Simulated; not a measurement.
# Ce2In8Pt (P4/mmm): electron–phonon coupling and resistivity

Wanted: the electron–phonon coupling λ, α²F(ω) and the phonon-limited resistivity of Ce2In8Pt (P4/mmm), on meshes from cheap to dear.

Main program and level: unnamed code; DFT PBEsol, scalar-relativistic, plane waves, PAW, the trivalent lanthanide norm-conserving with 4f in the core; PAW set nc+soft_1.

Experimental background.

“Fermi-surface topology of the heavy-fermion system Ce2PtIn8” (2019, arxiv:1906.00700) reports for Ce2PtIn8, by relaxation calorimetry (125 microgram In self-flux crystal): Sommerfeld coefficient γ (electronic specific heat coefficient after subtracting impurity …) 500 mJ/(mol K²).

This is a report of a sequence of runs, with most program output left out.

## (1) The structure

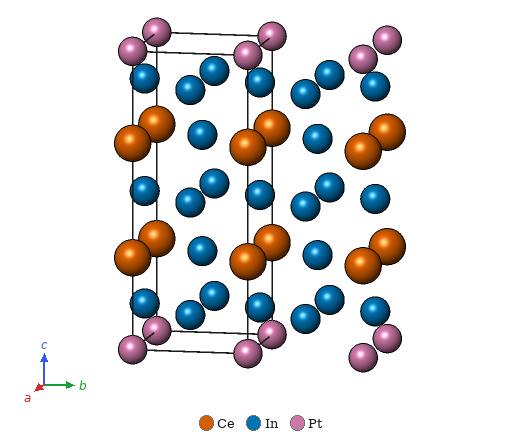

The cell as given, slightly off an axis (cerium orange, indium blue, platinum pink). 1×2×1 cells are drawn. Some periodic images of atoms are drawn too.

## (2) Relaxing cell and atoms

Lattice constant and positions set the bands and the force constants, so the cell is relaxed first.

input.yaml

```yaml
crystal:
  lattice:
    - [4.73561084, 0.0, 0.0]
    - [0.0, 4.73561084, 0.0]
    - [0.0, 0.0, 12.16539606]
  atoms:
    - { symbol: Ce, position: [0.0, 0.0, 0.69179467] }
    - { symbol: Ce, position: [0.0, 0.0, 0.30820533] }
    - { symbol: In, position: [0.5, 0.0, 0.8769427] }
    - { symbol: In, position: [0.0, 0.5, 0.8769427] }
    - { symbol: In, position: [0.5, 0.0, 0.1230573] }
    - { symbol: In, position: [0.0, 0.5, 0.1230573] }
    - { symbol: In, position: [0.5, 0.0, 0.5] }
    - { symbol: In, position: [0.0, 0.5, 0.5] }
    - { symbol: In, position: [0.5, 0.5, 0.69488261] }
    - { symbol: In, position: [0.5, 0.5, 0.30511739] }
    - { symbol: Pt, position: [0.0, 0.0, 0.0] }
kpoints:
  mp_grid: { grid: [6, 6, 2] }
hamiltonian:
  xc: pbesol
  pseudopotentials:
    kind: paw
    paw:
      Ce: "pseudopotentials/pbe/nc/lanthanide_3plus/Ce.nc.paw"
      folder: soft_1
    xc_functional: pbe
scf:
  occupations: { method: gaussian, width: 0.1 }
output:
  forces: true
  stress: true
  eigenvalues: true
relax:
  adjacent_minimum: "off"
  f_tol: 0.005
  max_steps: 80
  cell: { stress_tol: 0.05 }
```

Started as:

```console
dft run input.yaml --threads 8 --pin off --max-ram 20480MiB --backend cpu --events-out ev --progress --plain --runs-dir out
```

It took 49 s on 8 threads of Arm Neoverse V1, shared host; peak memory 2.3 GiB.

The files freeze the 4f shell of Ce into the core, so its moment is left out.

Step by step:

| step | energy less that of the first step (eV) | largest force component (eV/Å) | pressure (GPa) | volume (Å³) |
| --- | --- | --- | --- | --- |
| 1 | 0.0000 | 0.1037 | -1.34 | 272.82 |
| 2 | -0.0119 | 0.1401 | 1.27 | 263.54 |
| 3 | -0.0351 | 0.0228 | -0.05 | 267.72 |
| 4 | -0.0353 | 0.0083 | 0.00 | 267.64 |
| 5 | -0.0354 | 0.0010 | 0.01 | 267.59 |
| 6* | -0.0353 | 0.0010 | 0.00 | 267.59 |

Relaxation steps marked * repeat the geometry before them on a plane-wave basis chosen anew for their cell, so energy and pressure can jump there.

The run keeps the 16 symmetry operations that it works with, so distortions that break them were not tested.

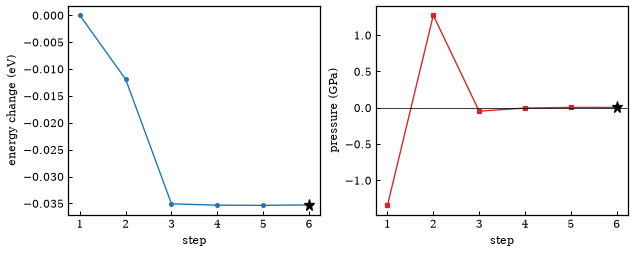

Energy and pressure along the relaxation. Stars mark steps on a basis chosen anew.

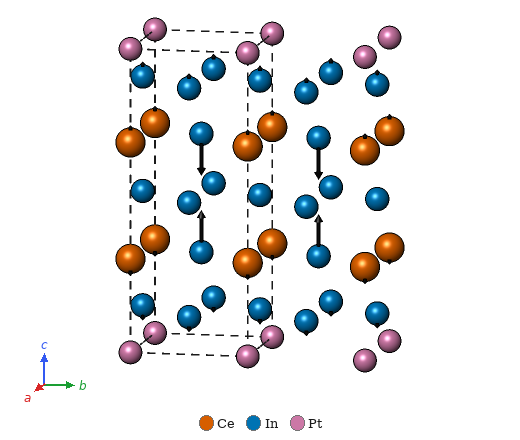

Displacements in the relaxation, exaggerated, measured against the changing cell; the longest in the cell stands for 0.03 Å. 1×2×1 cells are drawn. Some periodic images of atoms are drawn too.

| conventional cell, symmetrised | before | after | change |
| --- | --- | --- | --- |
| a (Å) | 4.736 | 4.685 | -1.1 % |
| b (Å) | 4.736 | 4.685 | -1.1 % |
| c (Å) | 12.165 | 12.193 | +0.2 % |
| volume (Å³/atom) | 24.80 | 24.33 | -1.9 % |

The atoms that moved most (Å, as changes of fractional coordinates times the final cell):

| atom | dx | dy | dz | length |
| --- | --- | --- | --- | --- |
| In10 | 0.000 | 0.000 | 0.035 | 0.035 |
| In9 | 0.000 | 0.000 | -0.035 | 0.035 |
| In4 | 0.000 | 0.000 | 0.006 | 0.006 |
| In3 | 0.000 | 0.000 | 0.006 | 0.006 |
| In6 | 0.000 | 0.000 | -0.006 | 0.006 |
| In5 | 0.000 | 0.000 | -0.006 | 0.006 |
| Ce1 | 0.000 | 0.000 | 0.006 | 0.006 |
| Ce2 | 0.000 | 0.000 | -0.006 | 0.006 |

Numbers from this step:

```
pressure          : 0.004838 GPa
volume per atom   : 24.33 Å³/atom
metallic on mesh  : yes
gap on the k-mesh : 0 eV
```

The largest force is now 9.8e-4 eV/Å and the largest stress component 0.014 GPa.

## (3) Tight relaxation

Residual forces and stress shift phonon frequencies, so the cell is relaxed again, with tight thresholds and the mesh and smearing of this input.

input.yaml, the sections that differ from step 2:

```yaml
crystal:
  lattice:
    - [4.6847444995, 0.0, 0.0]
    - [0.0, 4.6847444995, 0.0]
    - [0.0, 0.0, 12.1926385861]
  atoms:
    - { symbol: Ce, position: [0.0, 0.0, 0.6922572473] }
    - { symbol: Ce, position: [0.0, 0.0, 0.3077427527] }
    - { symbol: In, position: [0.5, 0.0, 0.8774254244] }
    - { symbol: In, position: [0.0, 0.5, 0.8774254244] }
    - { symbol: In, position: [0.5, 0.0, 0.1225745756] }
    - { symbol: In, position: [0.0, 0.5, 0.1225745756] }
    - { symbol: In, position: [0.5, 0.0, 0.5] }
    - { symbol: In, position: [0.0, 0.5, 0.5] }
    - { symbol: In, position: [0.5, 0.5, 0.6920305463] }
    - { symbol: In, position: [0.5, 0.5, 0.3079694537] }
    - { symbol: Pt, position: [0.0, 0.0, 0.0] }
scf:
  occupations: { method: methfessel_paxton, width: 0.2 }
relax:
  adjacent_minimum: "off"
  f_tol: 0.001
  max_steps: 60
  cell: { stress_tol: 0.01 }
# kpoints, hamiltonian, output: as in step 2
```

Wall time 35 s (8 threads); peak memory 2.3 GiB.

Little changed from the start: no atom moved by 0.005 Å and no cell edge by 0.1 %.

This step gave:

* pressure: 5.51e-4 GPa
* volume per atom: 24.32 Å³/atom

The largest force is now 6.4e-4 eV/Å and the largest stress component 0.0016 GPa, small enough for phonons.

## (4) Phonons: q 2×2×1, k 4×4×2

Couplings are defined for a stable lattice alone, so phonons come first.

input.yaml

```yaml
crystal:
  lattice:
    - [4.6839864556, 0.0, 0.0]
    - [0.0, 4.6839864556, 0.0]
    - [0.0, 0.0, 12.1947339726]
  atoms:
    - { symbol: Ce, position: [0.0, 0.0, 0.6922112754] }
    - { symbol: Ce, position: [0.0, 0.0, 0.3077887246] }
    - { symbol: In, position: [0.5, 0.0, 0.8774444951] }
    - { symbol: In, position: [0.0, 0.5, 0.8774444951] }
    - { symbol: In, position: [0.5, 0.0, 0.1225555049] }
    - { symbol: In, position: [0.0, 0.5, 0.1225555049] }
    - { symbol: In, position: [0.5, 0.0, 0.5] }
    - { symbol: In, position: [0.0, 0.5, 0.5] }
    - { symbol: In, position: [0.5, 0.5, 0.6919258206] }
    - { symbol: In, position: [0.5, 0.5, 0.3080741794] }
    - { symbol: Pt, position: [0.0, 0.0, 0.0] }
kpoints:
  mp_grid: { grid: [4, 4, 2] }
hamiltonian:
  xc: pbesol
  pseudopotentials:
    kind: paw
    paw:
      Ce: "pseudopotentials/pbe/nc/lanthanide_3plus/Ce.nc.paw"
      folder: soft_1
    xc_functional: pbe
scf:
  occupations: { method: methfessel_paxton, width: 0.2 }
output:
  eigenvalues: true
phonons:
  method: dfpt
  qmesh: [2, 2, 1]
  temperatures: { t_max: 1000, t_step: 50 }
  qpath:
    path:
      - [[0.0, 0.0, 0.0], [0.0, 0.5, 0.0], [0.5, 0.5, 0.0], [0.0, 0.0, 0.0], [0.0, 0.0, 0.5], [0.0, 0.5, 0.5], [0.5, 0.5, 0.5], [0.0, 0.0, 0.5]]
      - [[0.0, 0.5, 0.0], [0.0, 0.5, 0.5]]
      - [[0.5, 0.5, 0.0], [0.5, 0.5, 0.5]]
    npoints: 10
```

Elapsed: 16 min, on 8 threads; peak memory 10 GiB.

This step gave:

* zero point energy: 0.2014 eV/cell
* share of imaginary modes in the plain interpolation between solved wavevectors: 0
* highest frequency, solved or plainly interpolated: 177.3 cm⁻¹
* Debye temperature (second moment): 196 K

Solved on the 2×2×1 mesh alone; all other wavevectors are interpolated, and an axis with one point has no dispersion of its own. Phonon branches along the path, in cm⁻¹:

| point | branch 1 | branch 2 | branch 3 | branch 4 | branch 30 | branch 31 | branch 32 | branch 33 |
| --- | --- | --- | --- | --- | --- | --- | --- | --- |
| Γ | 0 | 0 | 0 | 45 | 154 | 162 | 168 | 168 |
| X | 43 | 46 | 51 | 55 | 154 | 156 | 159 | 163 |
| M | 20 | 33 | 37 | 44 | 164 | 164 | 176 | 177 |
| Γ | 0 | 0 | 0 | 45 | 154 | 162 | 168 | 168 |
| Z | 24 | 24 | 26 | 26 | 157 | 165 | 168 | 168 |
| R | 35 | 48 | 50 | 61 | 154 | 157 | 160 | 163 |
| A | 20 | 34 | 36 | 42 | 165 | 165 | 176 | 177 |
| Z | 24 | 24 | 26 | 26 | 157 | 165 | 168 | 168 |
| jump to X | 43 | 46 | 51 | 55 | 154 | 156 | 159 | 163 |
| R | 35 | 48 | 50 | 61 | 154 | 157 | 160 | 163 |
| jump to M | 20 | 33 | 37 | 44 | 164 | 164 | 176 | 177 |
| A | 20 | 34 | 36 | 42 | 165 | 165 | 176 | 177 |

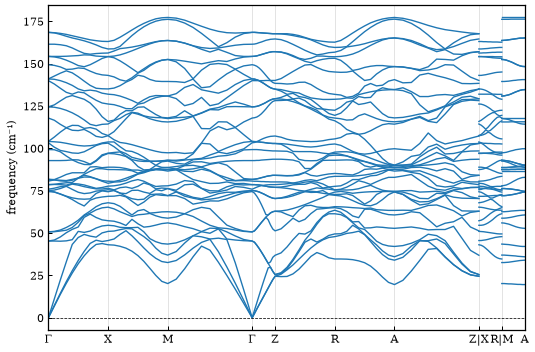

Phonon branches along the path.

Among the solved wavevectors the lowest mode, translations apart, is 20.2 cm⁻¹, so these are real on this k mesh.

## (5) Resistivity: q 2×2×1, k 4×4×2, scattering 8×8×8

A first run on coarse meshes.

input.yaml: that of step 4 with these lines changed.

```diff
@@ -41 +41,6 @@
     npoints: 10
+  electrical_resistivity:
+    mesh: [8, 8, 8]
+    temperatures: [20.0, 50.0, 80.0, 100.0, 150.0, 200.0, 273.0, 300.0, 400.0, 500.0, 600.0, 800.0]
+  superconductivity: { mesh: [8, 8, 8], eliashberg_equations: false }
+  electron_occupations: "off"
```

It took 28 min on 8 threads; peak memory 10 GiB.

Numbers from this step:

* resistivity at 300 K: 26.36 μΩ cm, mean of the axes
* coupling constant λ: 0.396
* density of states at the Fermi level: 1.881 states/eV a spin and cell
* log mean phonon energy ħω_log: 9.03 meV
* transport coupling constant λ_tr: 0.418, 0.418, 0.3814 (xx, yy, zz)
* Drude plasma energy: 4.967, 4.967, 3.548 eV (xx, yy, zz)
* resistivity times mean free path: 16.35, 16.35, 28.33 × 10⁻¹⁶ Ω m² (xx, yy, zz)
* second-moment phonon energy ħω₂: 10.95 meV

Phonon-limited, linearised Boltzmann equation on a 8x8x8 mesh. The resistivity by temperature; values in μΩ cm:

| temperature (K) | along x | along z |
| --- | --- | --- |
| 20 | 0.204 | 0.371 |
| 50 | 2.06 | 3.64 |
| 80 | 4.38 | 7.87 |
| 100 | 5.89 | 10.7 |
| 150 | 9.54 | 17.6 |
| 200 | 13.1 | 24.5 |
| 273 | 18.4 | 34.7 |
| 300 | 20.3 | 38.5 |
| 400 | 27.5 | 52.6 |
| 500 | 34.6 | 66.5 |
| 600 | 41.6 | 80.1 |
| 800 | 55.4 | 106 |

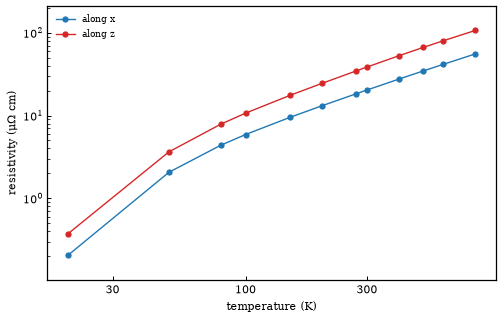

Resistivity, plotted against temperature.

By its own test the run is not converged in the mesh. λ = 0.396 and 26.4 μΩ cm at 300 K. The run's own test puts 72 % between its two finest meshes on the component of the resistivity at 300 K that moves most, so it is not converged. By the run's own test λ moves by 311 % between its two finest scattering meshes.

(Part 1 of 3 ends here.)

[Logs are printed without paths, hosts, clocks, repeated set-up lines and the standing remarks that a program may print on its own settings, such as how far it seeks lower states.]

[Hosts, paths, dates, database ids (printed as entryN), source tags and the programs' standing remarks are cut or masked in the printed files.]
